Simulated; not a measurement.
# V_C-V_C (+1) in a 128-atom cell of C (Fd-3m), part 2 of 2

Aim: the structure, spin and electronic states of V_C-V_C in C (Fd-3m) with charge +1. The model is a cell of 128 host atoms with 2 C taken out.

Plane-wave PAW DFT, PBEsol; relaxation and single points of a defect supercell at fixed charge in a uniform background.

So far: Starting point; Relaxation, PBEsol.

**2. Relaxation, PBEsol (continued)**

Level of this step: plane-wave PAW DFT, PBEsol; relaxation of all atoms of a defect supercell at fixed charge in a uniform background; PAW set soft_1.

The steps of the relaxation:

| step | energy less that of the first step (eV) | largest force component (eV/Å) |
| --- | --- | --- |
| 1 | 0.0000 | 4.0989 |
| 2 | -6.4519 | 2.2370 |
| 3 | -8.2071 | 0.2871 |
| 4 | -8.1854 | 0.3864 |
| 5 | -8.2314 | 0.0213 |
| 6 | -8.2315 | 0.0069 |

Relaxation step 4 was tried and not accepted.

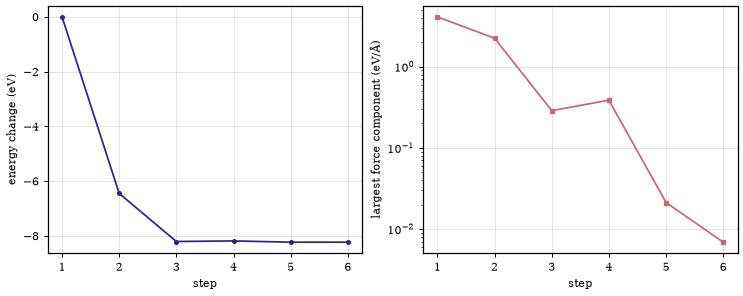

Energy and largest force along the relaxation.

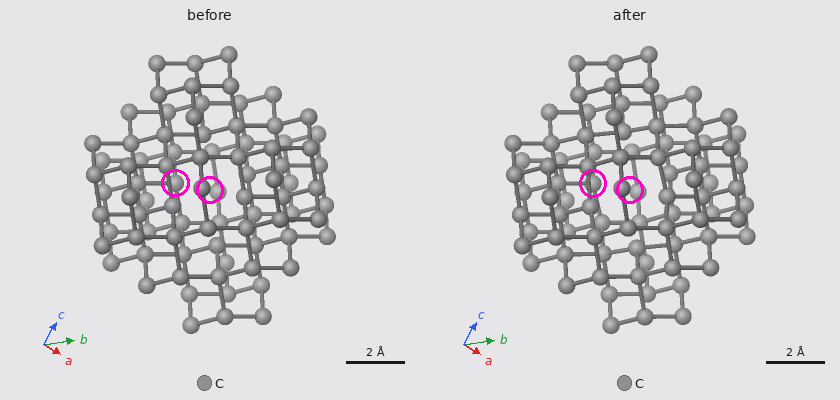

Before and after: the atoms that start within 5 Å of the centre. C53, which moves most, is ringed if it is among them. A ring with no atom in it marks the empty centre.

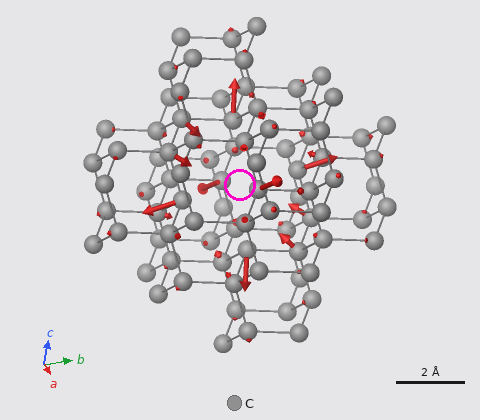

Displacements in the relaxation from the typed sites near the centre, exaggerated, the mean shift taken out; the longest in the cell stands for 0.12 Å. A ring marks the centre wherever it is empty.

The atoms that moved most (Å, from the sites as typed, ahead of the random displacement, the mean shift of all atoms taken out):

| atom | dx | dy | dz | length |
| --- | --- | --- | --- | --- |
| C53 | -0.063 | -0.070 | -0.071 | 0.118 |
| C84 | 0.063 | 0.070 | 0.071 | 0.118 |
| C60 | 0.078 | -0.046 | 0.033 | 0.096 |
| C77 | -0.078 | 0.046 | -0.032 | 0.096 |
| C54 | 0.077 | 0.031 | -0.046 | 0.095 |
| C83 | -0.077 | -0.031 | 0.046 | 0.095 |
| C89 | 0.006 | 0.041 | -0.037 | 0.055 |
| C48 | -0.006 | -0.041 | 0.037 | 0.055 |

The largest force component ends at 0.0069 eV/Å, within the tolerance of 0.02 eV/Å. The energy fell by 8.23 eV, counted from the randomly displaced start.

The atoms nearest to the centre after the run:

| atom | distance (Å) |
| --- | --- |
| C83 | 2.023 |
| C77 | 2.024 |
| C54 | 2.033 |
| C60 | 2.033 |
| C84 | 2.047 |
| C53 | 2.049 |
| C89 | 2.574 |
| C78 | 2.574 |
| C59 | 2.577 |
| C48 | 2.577 |
| C82 | 2.605 |
| C52 | 2.606 |
| C76 | 2.606 |
| C46 | 2.607 |
| C85 | 2.608 |
| C91 | 2.609 |

**3. Levels and charges at this geometry**

The relaxed structure is kept and the sampling changed to a 2×2×2 shifted mesh. This run also reports how far each state near the gap is spread, and the spin density at the nuclei.

The sampling is now a 2×2×2 shifted mesh.

Input file qp1_M1.point/input.yaml:

```yaml
crystal:
  checkpoint: "../qp1_M1.relax.run"
  host: checkpoint
total_charge: 1
basis:
  ecutwfc: 420
  xc_grid: 2
hamiltonian:
  xc: pbesol
  pseudopotentials: { kind: paw, paw: { folder: soft_1 }, xc_functional: pbe }
kpoints:
  mp_grid: { grid: [2, 2, 2], shift: [0.5, 0.5, 0.5] }
magnetization:
  spin_polarized: true
  initial_magnetization: 1
  spin_locking: { lock_magnetization: hard }
scf:
  occupations: { method: fermi_dirac, width: 0.01 }
  max_iter: 80
output:
  forces: true
  eigenvalues: true
  charged_corrections:
    epsilon: 5.87
    static_epsilon: 5.87
    defect_position: [0.40625, 0.53125, 0.53125]
  eigenstates: { localisation: true }
  populations: true
  efg: {}
checkpoint:
  read: "../qp1_M1.relax.run"
  write: "../qp1_M1.point.run"
  compress: false
  write_wavefunctions: false
  write_every: 100000
```

Started as:

```
> dft run input.yaml --threads 4 --pin off --max-ram 15073MiB --backend cpu --events-out ev --progress --plain --runs-dir out
```

Numbers of over 12 decimals in the logs are rounded to 6 here.

The log of the run:

```text
[...]
Warning: the atoms were moved onto the symmetric positions of the space group found under crystal.symmetry.tolerance 1.0e-5 (fractional; [...]
Warning: checkpoint.read: the run can stay near the saved state's solution: 118 site(s) moved relative to the saved geometry (max |Δs| = 6.927e-6 fractional); [...]
crystal.checkpoint: the structure is that of <dir>, a `relax` run, at its step 6: its result, under pbesol at a charge of 1 e; 126 atoms read, 0 with a starting moment; crystal.structure_sha256 for this input is
[...]
Crystal: 126 atoms, lattice volume = 718.100 Å³
Basis set: ecut = 420 eV, 14163 PW (Γ), exchange–correlation on 144×144×144 points (8 copies of the dense FFT grid, shifted against one another)
Bands: 378, of which v1, the nominal top of the filled ones, is band 252 counted from 1 (251 counted from 0)
Symmetry: 2 space group operations
[...]
k-points: 4 of 8
[...]
Starting moments: Σ|m| = 1 μB on 126 of 126 sites; this step starts from the density that it was given
[...]
iter 1 solved again at ethr=8.15e-6 eV; its pass at ethr=3.10e-3 eV (dr2=4.10e-2 eV) is discarded
[...]
SCF iter  10: F=-31085.097195 eV  HF=-31085.097195 eV  |F-HF|=5.09e-10  |Δ(HF+E_count)|=   5.85e-9  Δρ=2.66e-7 (↑2.66e-7 ↓2.24e-7)  dr2=1.96e-9  dr2_m=7.28e-11  M=1.000 μB ∫|m|=1.113 μB  ethr=7.67e-12  ⟨swp⟩=3.0  Hψ=5448  notcnv=0
SCF 1 converged in 10 iterations: F = -31085.097195 eV  dr2 = 1.96e-9
[...]
SCF converged after 10 iterations
[...]
Magnetization: 1.0000 μB (252.0000 up, 251.0000 down)
Absolute magnetization: 1.1153 μB (∫|ρ↑−ρ↓|, with the PAW one-centre terms)
[...]
Per-site moments (μB) at R_I (Å): [(0.000101437, 0.634306), (9.515167452904662e-5, 0.634174), (0.000402651, 0.634287), [... 123 left out ...]
Free energy (F): -31085.097195 eV
[...]
Internal energy: -31085.096564 eV  (E = F + TS)
E sigma→0 (E₀):  -31085.096879 eV
Entropy (-TS):   -0.000631 eV (-0.005 meV/atom)
Fermi energy:    13.996591 (↑ 13.996594, ↓ 13.504045) eV
[...]
--- Forces (eV/Å), atoms counted from 1 ---
  atom   1  C      0.02462574     0.03850673     0.03866526
  atom   2  C     -0.03223525    -0.03200913    -0.03327196
  [... 45 atoms left out ...]
  atom  48  C      0.09153767     0.17100557    -0.13598311
  [... 4 atoms left out ...]
  atom  53  C      0.22593942     0.04892480     0.06517821
  atom  54  C     -0.14447803    -0.08695411    -0.02556403
  [... 4 atoms left out ...]
  atom  59  C      0.08828817    -0.13189940     0.16784934
  atom  60  C     -0.15435273    -0.03309732    -0.09663944
  [... 16 atoms left out ...]
  atom  77  C      0.15435273     0.03309732     0.09663944
  atom  78  C     -0.08828817     0.13189940    -0.16784934
  [... 4 atoms left out ...]
  atom  83  C      0.14447803     0.08695411     0.02556403
  atom  84  C     -0.22593942    -0.04892480    -0.06517821
  [... 4 atoms left out ...]
  atom  89  C     -0.09153767    -0.17100557     0.13598311
  [... 37 atoms left out ...]
  max |Σ_I F_I| component: 9.89e-17 eV/Å
--- PAW observables at the nuclei: V_zz in 10²¹ V/m², potentials from the cell's mean, atoms counted from 1 ---
  [... 94 lines on atoms farther from the defect left out ...]
  atom  48  C  V_zz =    +0.660392   η = 0.2568   by run symmetry: allowed
            electrostatic potential = -418.692825 V   contact ρ = 860.095114 e/Å³   contact ρ_s (e/Å³): all electrons +0.010107, valence +0.008836
  [... 8 lines on atoms farther from the defect left out ...]
  atom  53  C  V_zz =    +2.195076   η = 0.0632   by run symmetry: allowed
[...]
atom  54  C  V_zz =    +2.724840   η = 0.0950   by run symmetry: allowed
[...]
atom  59  C  V_zz =    +0.659431   η = 0.2535   by run symmetry: allowed
[...]
atom  60  C  V_zz =    +2.724929   η = 0.0939   by run symmetry: allowed
[...]
atom  77  C  V_zz =    +2.724929   η = 0.0939   by run symmetry: allowed
[...]
atom  78  C  V_zz =    +0.659431   η = 0.2535   by run symmetry: allowed
[...]
atom  83  C  V_zz =    +2.724840   η = 0.0950   by run symmetry: allowed
[...]
atom  84  C  V_zz =    +2.195076   η = 0.0632   by run symmetry: allowed
[...]
atom  89  C  V_zz =    +0.660392   η = 0.2568   by run symmetry: allowed
[...]
--- Charged-cell corrections in eV (Makov–Payne, q = +1.000 e, ε = 5.870) ---
[...]
E_corr1          = +0.395605  (monopole, q²α_M/2εL)
[...]
--- Band table (eV; the first three rows and the last of 8) ---
[...]
[... further k-points left out ...]
--- Löwdin populations: 126 sites ---
  site symbol       q [e]    m [muB]
     0      C      3.9812     0.0002
     1      C      3.9812     0.0002
  [... 45 atoms left out ...]
    47      C      3.9713    -0.0013
  [... 4 atoms left out ...]
    52      C      3.9930     0.2734
    53      C      3.9830     0.0743
  [... 4 atoms left out ...]
    58      C      3.9713    -0.0014
    59      C      3.9828     0.0774
  [... 16 atoms left out ...]
    76      C      3.9828     0.0774
    77      C      3.9713    -0.0014
  [... 4 atoms left out ...]
    82      C      3.9830     0.0743
    83      C      3.9930     0.2734
  [... 4 atoms left out ...]
    88      C      3.9713    -0.0013
  [... 37 atoms left out ...]
  spilling = 0.003479 (of n_electrons = 503.000000)
```

Run time: 2.4 min. Hardware: 4 threads of Arm Neoverse V2, shared host; peak memory 5.7 GiB; 9.1 min of CPU time.

Under PBEsol at a 2×2×2 shifted mesh the largest force component on this structure is 0.23 eV/Å, so it isn't at rest in these settings.

States next to the filling edge at the first k-point, on the run's own zero (eigenstates.tsv). The participation number counts the atoms that a state is spread over, of 126; bands count from 0.

| spin | band | energy (eV) | occupation | participation | largest share on | share |
| --- | --- | --- | --- | --- | --- | --- |
| down | 245 | 11.840 | 1.00 | 110.1 | C2 | 0.02 |
| down | 246 | 11.857 | 1.00 | 83.3 | C54 | 0.03 |
| down | 247 | 12.191 | 1.00 | 76.6 | C53 | 0.05 |
| down | 248 | 12.325 | 1.00 | 45.6 | C54 | 0.06 |
| down | 249 | 12.696 | 1.00 | 107.6 | C54 | 0.01 |
| down | 250 | 12.899 | 1.00 | 121.9 | C53 | 0.02 |
| down | 251 | 14.334 | 0.00 | 9.7 | C53 | 0.21 |
| down | 252 | 14.341 | 0.00 | 11.8 | C54 | 0.16 |
| down | 253 | 15.007 | 0.00 | 10.0 | C53 | 0.21 |
| down | 254 | 15.197 | 0.00 | 11.1 | C54 | 0.15 |
| down | 255 | 17.831 | 0.00 | 102.3 | C43 | 0.01 |
| up | 246 | 11.829 | 1.00 | 109.8 | C2 | 0.02 |
| up | 247 | 12.066 | 1.00 | 57.1 | C53 | 0.06 |
| up | 248 | 12.264 | 1.00 | 91.3 | C54 | 0.03 |
| up | 249 | 12.676 | 1.00 | 106.1 | C54 | 0.02 |
| up | 250 | 12.873 | 1.00 | 120.3 | C53 | 0.02 |
| up | 251 | 13.874 | 1.00 | 11.4 | C53 | 0.19 |
| up | 252 | 14.173 | 0.00 | 11.9 | C54 | 0.14 |
| up | 253 | 14.550 | 0.00 | 11.5 | C53 | 0.19 |
| up | 254 | 15.025 | 0.00 | 11.4 | C54 | 0.15 |
| up | 255 | 17.825 | 0.00 | 102.7 | C43 | 0.01 |
| up | 256 | 17.859 | 0.00 | 120.2 | C43 | 0.01 |

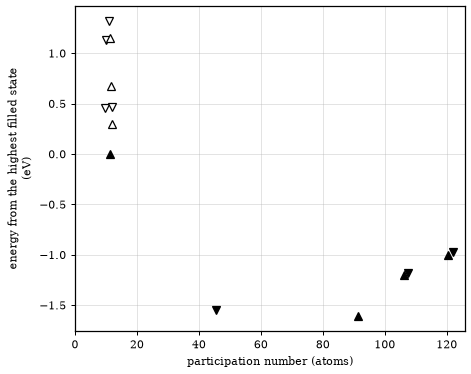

States next to the filling edge at the first k-point: energy against spread. Filled marks are occupied, open marks empty; triangles up and down are the spins.

Under PBEsol at the first k-point of a 2×2×2 shifted mesh, the highest filled state is spin up, spread over 11 of 126 atoms, and the lowest empty one, 0.30 eV above it, is spin up, spread over 12 of 126 atoms.

Löwdin populations of the atoms near the centre, and their excess over far atoms of the same element, which can also hold differences between inequivalent host sites (the log counts sites from 0):

| atom | distance from the centre (Å) | electrons | excess |
| --- | --- | --- | --- |
| C83 | 2.02 | 3.983 | 0.003 |
| C77 | 2.02 | 3.983 | 0.003 |
| C54 | 2.03 | 3.983 | 0.003 |
| C60 | 2.03 | 3.983 | 0.003 |
| C84 | 2.05 | 3.993 | 0.013 |
| C53 | 2.05 | 3.993 | 0.013 |
| C89 | 2.57 | 3.971 | -0.009 |
| C78 | 2.57 | 3.971 | -0.009 |

The largest moments in the atoms' spheres: C84 0.12, C53 0.12, C77 0.04, C60 0.04, C83 0.03, C54 0.03 μB.

Contact couplings A = (2/3) μ0 ge μB gN μN ρs / (2S h), for each element's most abundant magnetic isotope:

| atom | isotope | distance from the centre (Å) | contact spin density (e/Å³) | A (MHz) |
| --- | --- | --- | --- | --- |
| C53 | 13C | 2.05 | 0.507 | 84.4 |
| C84 | 13C | 2.05 | 0.507 | 84.4 |
| C60 | 13C | 2.03 | 0.230 | 38.3 |
| C77 | 13C | 2.02 | 0.230 | 38.3 |
| C54 | 13C | 2.03 | 0.225 | 37.5 |
| C83 | 13C | 2.02 | 0.225 | 37.5 |
| C21 | 13C | 4.43 | 0.0897 | 14.9 |
| C116 | 13C | 4.43 | 0.0897 | 14.9 |
| C45 | 13C | 4.06 | 0.0775 | 12.9 |
| C92 | 13C | 4.06 | 0.0775 | 12.9 |

From the caveats of place-levels on the PBEsol run of this state at a 2×2×2 shifted mesh, each cut to its opening words:

- charge +1 (1 μB): it parts from the run at its places by a charge that spreads by about 1.6 Å along one vector (1.4 Å or more is wide), by its potential at epsilon 5.87, taken [...]

**4. Summary of results**

```
charge                                                                 : +1
total moment                                                           : 1.00 μB, locked in the input
energy gained in the first finished relaxation of this state as set up : 8.23 eV, from the randomly displaced start
largest displacement from the ideal sites                              : 0.12 Å
atoms nearest to the centre                                            : C 2.02, C 2.02, C 2.03, C 2.03, C 2.05, C 2.05 Å
correction by place-levels, image charge and alignment (PBEsol)        : -0.03 eV
highest filled state at the first k-point                              : spin up, spread over 11 of 126 atoms
lowest empty state at the first k-point                                : 0.30 eV above it, spin up, spread over 12 of 126 atoms
```

**Reading.** At charge +1 the cell relaxes by 8.23 eV from its start (a figure that depends in part on that start) in its first finished relaxation; after the last one (PBEsol) atoms stand up to 0.12 Å from the ideal sites; at the first k-point the highest filled state is spread over 11 of 126 atoms and the lowest empty one lies 0.30 eV above it. place-levels (PBEsol) holds charge +1 at 1 μB, and puts (+2/+1) at 0.00 eV (with band filling) and (+1/0) at 0.68 eV above the valence top, with a gap of 4.02 eV. The energy fell by 8.232 eV from the randomly displaced start; against the sites as typed, C53 ends farthest off, by 0.12 Å, once the mean shift is taken out. Against a neutral run at the same places, place-levels reads the difference in charge as wide (1.56 Å where it is widest against the cell, wide from 1.42 Å); the carrier so read can be that of either run. Limits: PBEsol makes the gap too small and tends to spread out bound carriers; force components of up to 0.23 eV/Å remain in a run at the final settings.

[Logs are printed without paths, hosts, clocks, repeated set-up lines and the standing remarks that a program may print on its own settings, such as how far it seeks lower states.]

[Hosts, paths, dates, database ids (printed as entryN), source tags and the programs' standing remarks are cut or masked in the printed files.]

[A defect's name tells the site on which it was built; relaxed atoms can leave that site.]

[For some hosts the program warned that the k-mesh of the response run may be too coarse for force constants and the static dielectric constant; such warnings are not shown here.]
